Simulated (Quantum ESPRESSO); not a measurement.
# Valence band of 1T-TaS₂ bilayer at several photon energies

1T-TaS₂ bilayer, a = 3.289 Å in the plane. A PBEsol calculation by Quantum ESPRESSO (a plane-wave cutoff of 544 eV and 12 × 12 × 1 k-points). Each shell's density of states is weighted with its atomic cross section and its angular factor (linearly polarised light, analyser at 0°) and broadened (Gaussian of 0.6 eV, Lorentzian of 0.2 eV growing by 0.03 eV per eV of depth). Atoms further below the surface count less.

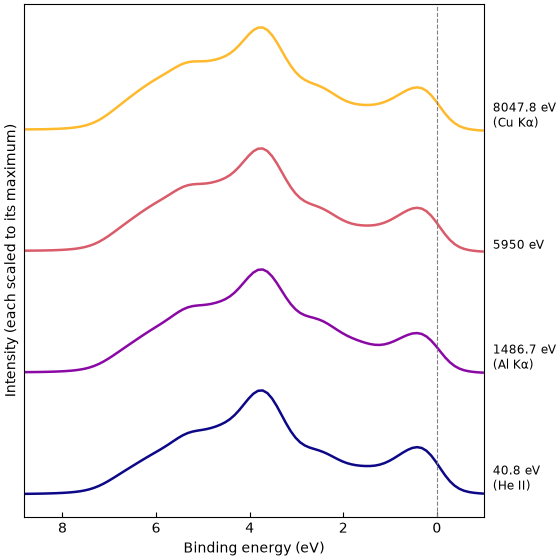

Shares of the plotted intensity:

| photon energy | Ta 5d (%) | S 3p (%) | S 3s (%) | Ta 6s (%) |
| --- | --- | --- | --- | --- |
| 40.8 eV (He II) | 84 | 13 | 3 | 0 |
| 1486.7 eV (Al Kα) | 62 | 28 | 8 | 1 |
| 5950 eV | 75 | 8 | 11 | 4 |
| 8047.8 eV (Cu Kα) | 72 | 6 | 13 | 6 |

The strongest peak in the plot stays near 3.7 eV at every photon energy. S 3s gives 3 % of the plotted intensity at 40.8 eV and 13 % at 8047.8 eV. Another strong line lies outside the plot: S 3s at 13.0 eV.

Measured spectra hold satellites and a background too, and their peaks are shifted by self-energy effects. The run has no spin–orbit coupling, which matters for Ta. The real material distorts into a charge-density wave below some temperature, which this small cell can't hold.

Measured cost of this study's runs, whether or not they are used above (PBEsol, TaS2, 6 atoms, k-mesh 12×12×1, cutoff 544.2 eV), all on 8 MPI ranks of Arm Neoverse N1, shared host:

| program | run | wall time |
| --- | --- | --- |
| Quantum ESPRESSO's pw.x | SCF | 65 s |
| Quantum ESPRESSO's projwfc.x | projections | 1.7 s |

Each time is that of one step. Some steps read the files of earlier runs, which need not all be listed here.

[This study's Quantum ESPRESSO runs used version 7.5.]
